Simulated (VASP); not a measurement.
# Moissanite 6O SiC: NMR shieldings

What are the shielding tensors of Moissanite 6O SiC? The cell has space group Cmc2_1. The start is a cell from a database of measured crystal structures.

Method: LDA; plane waves and PAW (Si, C), in the first sound run; inputs show where later runs differ, in VASP 6.6.1.

### Step 1. Starting point

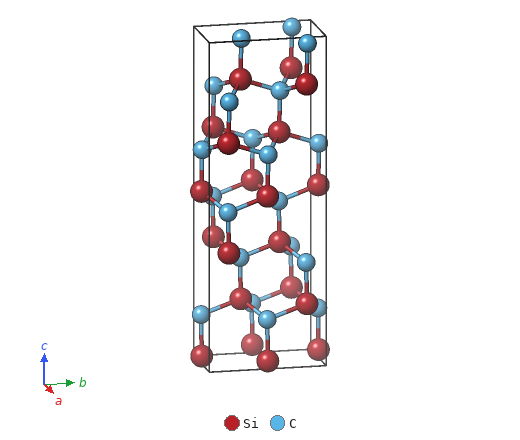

The cell as given, slightly off an axis (silicon red, carbon blue). This picture shows the conventional cell, with its axes. Some periodic images of atoms are drawn too.

Coordinates:

```xyz
12
Lattice="1.5389 -2.6675 0.0000 1.5389 2.6675 0.0000 0.0000 0.0000 15.1219" Properties=species:S:1:pos:R:3 pbc="T T T"
Si    1.5389    1.7910   12.2300
Si    1.5389   -1.7910    4.6690
Si    1.5389    0.0037   14.7575
Si    1.5389   -0.0037    7.1965
Si    1.5389   -1.7750    9.7083
Si    1.5389    1.7750    2.1473
C     1.5389    1.7552   10.3313
C     1.5389   -1.7552    2.7703
C     1.5389   -1.8139    7.8377
C     1.5389    1.8139    0.2767
C     1.5389   -0.0213   12.8491
C     1.5389    0.0213    5.2881
```

### Step 2. Relaxation

The atoms are relaxed first inside the given cell, which is kept (ISIF = 2), since local probes depend on the positions.

File INCAR:

```
SYSTEM = SiC
PREC = Accurate
ENCUT = 520
EDIFF = 1E-06
NELM = 100
ISMEAR = 0
SIGMA = 0.05
LREAL = .FALSE.
ALGO = Normal
GGA = CA
NBANDS = 36
LWAVE = .FALSE.
LCHARG = .FALSE.
KPAR = 4
IBRION = 2
NSW = 60
ISIF = 2
EDIFFG = -0.01
```

File POSCAR:

```
SiC
1.0
    1.5389000000     -2.6675000000      0.0000000000
    1.5389000000      2.6675000000      0.0000000000
    0.0000000000      0.0000000000     15.1219000000
Si C
6 6
Direct
    0.1643000000      0.8357000000      0.8087600000
    0.8357000000      0.1643000000      0.3087600000
    0.4993000000      0.5007000000      0.9759000000
    0.5007000000      0.4993000000      0.4759000000
    0.8327000000      0.1673000000      0.6420000000
    0.1673000000      0.8327000000      0.1420000000
    0.1710000000      0.8290000000      0.6832000000
    0.8290000000      0.1710000000      0.1832000000
    0.8400000000      0.1600000000      0.5183000000
    0.1600000000      0.8400000000      0.0183000000
    0.5040000000      0.4960000000      0.8497000000
    0.4960000000      0.5040000000      0.3497000000
```

File KPOINTS:

```
Automatic mesh
0
Gamma
8 8 2
0 0 0
```

Potentials, in the order of the species: Si and C (PBE family, release 64).

Launch:

```sh
$ mpirun -np 4 vasp_std
```

What it wrote:

```text
[banner, memory and clock lines left out]
running    4 mpi-ranks, on    1 nodes
 distrk:  each k-point on    1 cores,    4 groups
 distr:  one band on    1 cores,    1 groups

 POSCAR found type information on POSCAR SiC
 POSCAR found :  2 types and      12 ions
|                                                                             |
|               ----> ADVICE to this user running VASP <----                  |
|                                                                             |
|     You enforced a specific xc type in the INCAR file but a different       |
|     [... a line on the potential file left out ...]
|     I HOPE YOU KNOW WHAT YOU ARE DOING!                                     |
|                                                                             |

 LDA part: xc-table for (Slater(with rela. corr.)+CA(PZ))
 , standard interpolation
 POSCAR, INCAR and KPOINTS ok, starting setup
 FFT: planning ... GRIDC
 FFT: planning ... GRID_SOFT
 FFT: planning ... GRID
 WAVECAR not read
 entering main loop
       N       E                     dE             d eps       ncg     rms          rms(c)
DAV:   1     0.111112479249E+03    0.11111E+03   -0.21687E+04  3024   0.120E+03
DAV:   2    -0.992407165332E+02   -0.21035E+03   -0.19766E+03  3896   0.209E+02
DAV:   3    -0.110834438057E+03   -0.11594E+02   -0.11511E+02  3956   0.466E+01
DAV:   4    -0.111013869316E+03   -0.17943E+00   -0.17907E+00  3928   0.662E+00
DAV:   5    -0.111017830575E+03   -0.39613E-02   -0.39580E-02  3840   0.936E-01    0.202E+01
DAV:   6    -0.999209359759E+02    0.11097E+02   -0.33076E+01  3732   0.212E+01    0.849E+00
DAV:   7    -0.995750337353E+02    0.34590E+00   -0.30593E+00  4028   0.668E+00    0.380E+00
DAV:   8    -0.994708320068E+02    0.10420E+00   -0.20361E-01  3668   0.180E+00    0.121E+00
DAV:   9    -0.994550436839E+02    0.15788E-01   -0.28904E-02  3768   0.728E-01    0.168E-01
DAV:  10    -0.994551995793E+02   -0.15590E-03   -0.21182E-03  3644   0.201E-01    0.802E-02
DAV:  11    -0.994552115763E+02   -0.11997E-04   -0.57211E-05  3952   0.404E-02    0.328E-02
DAV:  12    -0.994552037709E+02    0.78054E-05   -0.10676E-05  3752   0.137E-02    0.131E-02
DAV:  13    -0.994552026045E+02    0.11664E-05   -0.52926E-06  3488   0.832E-03    0.199E-03
DAV:  14    -0.994552025996E+02    0.49367E-08   -0.20213E-07  2144   0.234E-03
   1 F= -.99455203E+02 E0= -.99455203E+02  d E =-.994552E+02
 curvature:   0.00 expect dE= 0.000E+00 dE for cont linesearch  0.000E+00
 trial: gam= 0.00000 g(F)=  0.217E+00 g(S)=  0.000E+00 ort = 0.000E+00 (trialstep = 0.100E+01)
 search vector abs. value=  0.217E+00
 bond charge predicted
       N       E                     dE             d eps       ncg     rms          rms(c)
DAV:   1    -0.994875499220E+02   -0.32347E-01   -0.16741E+01  3088   0.213E+01    0.112E+00
DAV:   2    -0.994942966905E+02   -0.67468E-02   -0.33182E-01  3976   0.279E+00    0.566E-01
DAV:   3    -0.994853208602E+02    0.89758E-02   -0.16811E-02  3912   0.761E-01    0.274E-01
DAV:   4    -0.994838926961E+02    0.14282E-02   -0.92044E-03  3912   0.450E-01    0.994E-02
DAV:   5    -0.994839631768E+02   -0.70481E-04   -0.11500E-03  3680   0.158E-01    0.595E-02
DAV:   6    -0.994839581639E+02    0.50130E-05   -0.35674E-05  3952   0.295E-02    0.190E-02
DAV:   7    -0.994839555658E+02    0.25981E-05   -0.75505E-06  3724   0.152E-02    0.101E-02
DAV:   8    -0.994839555197E+02    0.46102E-07   -0.17999E-06  2456   0.616E-03
   2 F= -.99483956E+02 E0= -.99483956E+02  d E =-.287529E-01
[... from here on, the cycles between the ionic steps are left out ...]
   3 F= -.99518650E+02 E0= -.99518650E+02  d E =-.634478E-01
   4 F= -.99520216E+02 E0= -.99520216E+02  d E =-.156537E-02
   5 F= -.99520483E+02 E0= -.99520483E+02  d E =-.183237E-02
   6 F= -.99521055E+02 E0= -.99521055E+02  d E =-.571803E-03
   7 F= -.99521078E+02 E0= -.99521078E+02  d E =-.595650E-03
   8 F= -.99521329E+02 E0= -.99521329E+02  d E =-.250140E-03
   9 F= -.99521550E+02 E0= -.99521550E+02  d E =-.471945E-03
  10 F= -.99521717E+02 E0= -.99521717E+02  d E =-.166223E-03
  11 F= -.99521834E+02 E0= -.99521834E+02  d E =-.284023E-03
  12 F= -.99521836E+02 E0= -.99521836E+02  d E =-.285100E-03
  13 F= -.99521877E+02 E0= -.99521877E+02  d E =-.417486E-04
  14 F= -.99521962E+02 E0= -.99521962E+02  d E =-.126715E-03
  15 F= -.99521945E+02 E0= -.99521945E+02  d E =-.109801E-03
  16 F= -.99521985E+02 E0= -.99521985E+02  d E =-.149237E-03
  17 F= -.99522015E+02 E0= -.99522015E+02  d E =-.300592E-04
  18 F= -.99522072E+02 E0= -.99522072E+02  d E =-.872592E-04
  19 F= -.99522032E+02 E0= -.99522032E+02  d E =-.473224E-04
  20 F= -.99522081E+02 E0= -.99522081E+02  d E =-.965691E-04
 curvature:  -0.51 expect dE=-0.206E-04 dE for cont linesearch -0.199E-08
 trial: gam= 0.19926 g(F)=  0.405E-04 g(S)=  0.000E+00 ort = 0.224E-05 (trialstep = 0.310E+00)
 search vector abs. value=  0.919E-04
 bond charge predicted
       N       E                     dE             d eps       ncg     rms          rms(c)
DAV:   1    -0.995220919413E+02   -0.10719E-04   -0.48201E-04  3040   0.115E-01    0.502E-03
DAV:   2    -0.995220921327E+02   -0.19134E-06   -0.76940E-06  3944   0.134E-02
  21 F= -.99522092E+02 E0= -.99522092E+02  d E =-.108212E-04
 trial-energy change:   -0.000011  1 .order   -0.000011   -0.000013   -0.000009
 step:   1.0293(harm=  1.0293)  dis= 0.00104  next Energy=   -99.522102 (dE=-0.211E-04)
 reached required accuracy - stopping structural energy minimisation
```

Wall time 2.7 min (4 MPI ranks of Intel Xeon 6975P-C (Granite Rapids), shared host); peak memory 1.1 GiB; 11 min of CPU time.

Lines that name or quote the potential files are left out of all logs, and their timing lines are given in words.

Parts of OUTCAR (step 2):

```text
ion  position               nearest neighbor table
   1  0.164  0.836  0.809-  11 1.87  11 1.87   7 1.90  11 1.92   5 3.08   3 3.09   3 3.09   5 3.09
                             5 3.09   3 3.10
   2  0.836  0.164  0.309-  12 1.87  12 1.87   8 1.90  12 1.92   6 3.08   4 3.09   4 3.09   6 3.09
                             6 3.09   4 3.10
   3  0.499  0.501  0.976-  10 1.87  10 1.87  11 1.91  10 1.92   6 3.07   6 3.08   6 3.08   1 3.09
                             1 3.09   1 3.10
   4  0.501  0.499  0.476-   9 1.87   9 1.87  12 1.91   9 1.92   5 3.07   5 3.08   5 3.08   2 3.09
                             2 3.09   2 3.10
   5  0.833  0.167  0.642-   7 1.87   7 1.87   9 1.87   7 1.91   4 3.07   4 3.08   4 3.08   1 3.08
                             1 3.09   1 3.09
   6  0.167  0.833  0.142-   8 1.87   8 1.87  10 1.87   8 1.91   3 3.07   3 3.08   3 3.08   2 3.08
                             2 3.09   2 3.09
   7  0.171  0.829  0.683-   5 1.87   5 1.87   1 1.90   5 1.91
   8  0.829  0.171  0.183-   6 1.87   6 1.87   2 1.90   6 1.91
   9  0.840  0.160  0.518-   5 1.87   4 1.87   4 1.87   4 1.92
  10  0.160  0.840  0.018-   6 1.87   3 1.87   3 1.87   3 1.92
  11  0.504  0.496  0.850-   1 1.87   1 1.87   3 1.91   1 1.92
  12  0.496  0.504  0.350-   2 1.87   2 1.87   4 1.91   2 1.92

  LATTYP: Found a base centered orthorhombic cell.
 ALAT       =     3.0778000000
 B/A-ratio  =     1.7333809864
 C/A-ratio  =     4.9132172331

 Subroutine GETGRP returns: Found  4 space group operations
 (whereof  2 operations were pure point group operations)

The static configuration has the point symmetry C_1h.
 The point group associated with its full space group is C_2v.

 Found     42 irreducible k-points:

   k-points           NKPTS =     42   k-points in BZ     NKDIM =     42   number of bands    NBANDS=     36

   dimension x,y,z NGX =    24 NGY =   24 NGZ =  112
   dimension x,y,z NGXF=    48 NGYF=   48 NGZF=  224

   ENCUT  =  520.0 eV  38.22 Ry    6.18 a.u.   5.73  5.73 28.12*2*pi/ulx,y,z

   NELECT =      48.0000    total number of electrons

 k-points in reciprocal lattice and weights: Automatic mesh
   0.00000000  0.00000000  0.00000000       0.008
   0.12500000  0.00000000  0.00000000       0.031
   0.25000000  0.00000000  0.00000000       0.031
   0.37500000  0.00000000  0.00000000       0.031
   0.50000000  0.00000000  0.00000000       0.016
   0.12500000  0.12500000  0.00000000       0.016
   0.25000000  0.12500000  0.00000000       0.031
   0.37500000  0.12500000  0.00000000       0.031
   0.50000000  0.12500000  0.00000000       0.031
[...]
-0.37500000  0.37500000  0.50000000       0.016
   0.50000000  0.50000000  0.50000000       0.008

 average (electrostatic) potential at core
       1 -79.9101       2 -79.9101       3 -79.9763       4 -79.9763       5 -79.9260
       6 -79.9260       7 -44.7901       8 -44.7901       9 -44.8504      10 -44.8504
      11 -44.7782      12 -44.7782

 E-fermi :   8.2170

 k-point     1 :       0.0000    0.0000    0.0000
  band No.  band energies     occupation
    ...
     20       7.6547      2.00000
     21       7.6600      2.00000
     22       7.9171      2.00000
     23       7.9605      2.00000
     24       7.9660      2.00000
     25      13.1190      0.00000
     26      13.2829      0.00000
     27      13.6925      0.00000
     28      14.2005      0.00000
     29      14.2941      0.00000
    ...

 k-point     2 :       0.1250    0.0000    0.0000
  band No.  band energies     occupation
    ...
     20       7.0719      2.00000
     21       7.3568      2.00000
     22       7.4052      2.00000
     23       7.7449      2.00000
     24       7.8361      2.00000
     25      13.1363      0.00000
     26      13.4581      0.00000
     27      13.5431      0.00000
     28      14.1512      0.00000
     29      14.3930      0.00000
    ...

 k-point     3 :       0.2500    0.0000    0.0000
  band No.  band energies     occupation
    ...
     20       6.2998      2.00000
     21       6.8031      2.00000
     22       6.8330      2.00000
     23       7.2428      2.00000
     24       7.4214      2.00000
     25      11.5512      0.00000
     26      11.7925      0.00000
     27      12.2472      0.00000
     28      12.8939      0.00000
     29      13.6423      0.00000
    ...

  Total       -1.9565701     -2.1837033     -2.4127035      0.0000000      0.0000000      0.0000000
  in kB      -25.2496174    -28.1807806    -31.1360378      0.0000000      0.0000000      0.0000000
  external PRESSURE =     -28.1888119 kB  Pullay stress =       0.0000000 kB

  energy-cutoff  :      520.00
  volume of cell :      124.15
      direct lattice vectors                 reciprocal lattice vectors
     1.538900000 -2.667500000  0.000000000     0.324907401 -0.187441425  0.000000000
     1.538900000  2.667500000  0.000000000     0.324907401  0.187441425  0.000000000
     0.000000000  0.000000000 15.121900000     0.000000000  0.000000000  0.066129256

 POSITION                                       TOTAL-FORCE (eV/Angst)
 -----------------------------------------------------------------------------------
      1.53890      1.77969     12.22992         0.000000     -0.004139     -0.001116
      1.53890     -1.77969      4.66897         0.000000      0.004139     -0.001116
      1.53890     -0.00044     14.75183         0.000000      0.005972     -0.002383
      1.53890      0.00044      7.19088         0.000000     -0.005972     -0.002383
      1.53890     -1.77917      9.71228         0.000000      0.006145      0.006101
      1.53890      1.77917      2.15133         0.000000     -0.006145      0.006101
      1.53890      1.77795     10.34026         0.000000      0.002140      0.003035
      1.53890     -1.77795      2.77931         0.000000     -0.002140      0.003035
      1.53890     -1.77758      7.82318         0.000000     -0.003294     -0.006457
      1.53890      1.77758      0.26223         0.000000      0.003294     -0.006457
      1.53890      0.00173     12.85630         0.000000     -0.004214      0.000821
      1.53890     -0.00173      5.29535         0.000000      0.004214      0.000821
 -----------------------------------------------------------------------------------
    total drift:                                0.000000     -0.000000     -0.000488

  FREE ENERGIE OF THE ION-ELECTRON SYSTEM (eV)
  ---------------------------------------------------
  free  energy   TOTEN  =       -99.5220921327 eV

  energy  without entropy=      -99.5220921327  energy(sigma->0) =      -99.52209213

 reached required accuracy - stopping structural energy minimisation

[... 3 further parts left out ...]
```

CONTCAR:

```
SiC
   1.00000000000000
     1.5388999999999999   -2.6675000000000000    0.0000000000000000
     1.5388999999999999    2.6675000000000000    0.0000000000000000
     0.0000000000000000    0.0000000000000000   15.1219000000000001
  Si              C
     6     6
Direct
     0.1664130675771932    0.8335869324228066    0.8087554461019240
     0.8335869324228066    0.1664130675771932    0.3087554461019241
     0.5000832167359063    0.4999167832640936    0.9755273241598525
     0.4999167832640936    0.5000832167359063    0.4755273241598525
     0.8334902138503841    0.1665097861496161    0.6422655366995671
     0.1665097861496161    0.8334902138503841    0.1422655366995673
     0.1667386835252899    0.8332613164747102    0.6837935014141124
     0.8332613164747102    0.1667386835252899    0.1837935014141125
     0.8331914143360923    0.1668085856639075    0.5173407647450051
     0.1668085856639075    0.8331914143360923    0.0173407647450122
     0.4996764024960598    0.5003235975039404    0.8501774268795382
     0.5003235975039404    0.4996764024960598    0.3501774268795383
```

The PAW data sets were made with PBE, though LDA sets exist; this is a small mismatch. The run keeps the 4 symmetry operations of its start, so it cannot find a distortion of lower symmetry.

Step by step:

| step | energy less that of the first step (eV) | largest force (eV/Å) |
| --- | --- | --- |
| 1 | 0.0000 | 0.7190 |
| 2 | -0.0288 | 0.6716 |
| 3 | -0.0634 | 0.1802 |
| 4 | -0.0650 | 0.0983 |
| 5 | -0.0653 | 0.0602 |
| 6 | -0.0659 | 0.0341 |
| 7 | -0.0659 | 0.0375 |
| 8 | -0.0661 | 0.0320 |
| 9 | -0.0663 | 0.0470 |
| 10 | -0.0665 | 0.0338 |
| 11 | -0.0666 | 0.0195 |
| 12 | -0.0666 | 0.0218 |
| 13 | -0.0667 | 0.0212 |
| 14 | -0.0668 | 0.0181 |
| 15 | -0.0667 | 0.0505 |
| 16 | -0.0668 | 0.0315 |
| 17 | -0.0668 | 0.0262 |
| 18 | -0.0669 | 0.0102 |
| 19 | -0.0668 | 0.0290 |
| 20 | -0.0669 | 0.0133 |
| 21 | -0.0669 | 0.0087 |

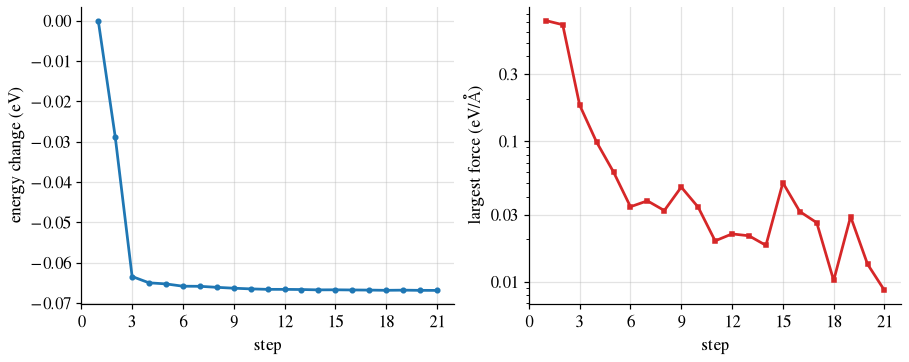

Energy and largest force along the relaxation.

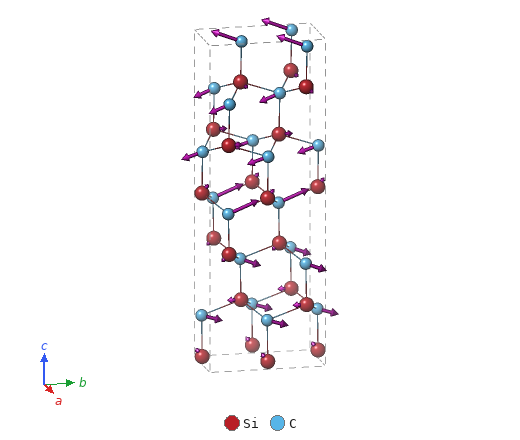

Displacements in the relaxation, exaggerated; the longest in the cell stands for 0.04 Å. Some periodic images of atoms are drawn too.

The atoms that moved most (Å):

| atom | dx | dy | dz | length |
| --- | --- | --- | --- | --- |
| C9 | 0.000 | 0.036 | -0.015 | 0.039 |
| C10 | 0.000 | -0.036 | -0.015 | 0.039 |
| C7 | 0.000 | 0.023 | 0.009 | 0.024 |
| C8 | 0.000 | -0.023 | 0.009 | 0.024 |
| C12 | 0.000 | -0.023 | 0.007 | 0.024 |
| C11 | 0.000 | 0.023 | 0.007 | 0.024 |
| Si1 | 0.000 | -0.011 | 0.000 | 0.011 |
| Si2 | 0.000 | 0.011 | 0.000 | 0.011 |

The relaxed structure:

```xyz
12
Lattice="1.5389 -2.6675 0.0000 1.5389 2.6675 0.0000 0.0000 0.0000 15.1219" Properties=species:S:1:pos:R:3 pbc="T T T"
Si    1.5389    1.7797   12.2299
Si    1.5389   -1.7797    4.6690
Si    1.5389   -0.0004   14.7518
Si    1.5389    0.0004    7.1909
Si    1.5389   -1.7792    9.7123
Si    1.5389    1.7792    2.1513
C     1.5389    1.7779   10.3403
C     1.5389   -1.7779    2.7793
C     1.5389   -1.7776    7.8232
C     1.5389    1.7776    0.2622
C     1.5389    0.0017   12.8563
C     1.5389   -0.0017    5.2953
```

Numbers from this step:

```
free energy (TOTEN) : -99.5221 eV
Fermi energy        : 8.217 eV
pressure            : -2.819 GPa
```

At LDA, with these data sets, the largest force is down to 0.0087 eV/Å.

(Continued in part 2 of 6.)

[Lines on the potential files, build, host, timing and source positions are cut from VASP's logs without a mark.]

[Logs are printed without paths, hosts, clocks, repeated set-up lines and the standing remarks that a program may print on its own settings, such as how far it seeks lower states.]

[Hosts, paths, dates, database ids (printed as entryN), source tags and the programs' standing remarks are cut or masked in the printed files.]
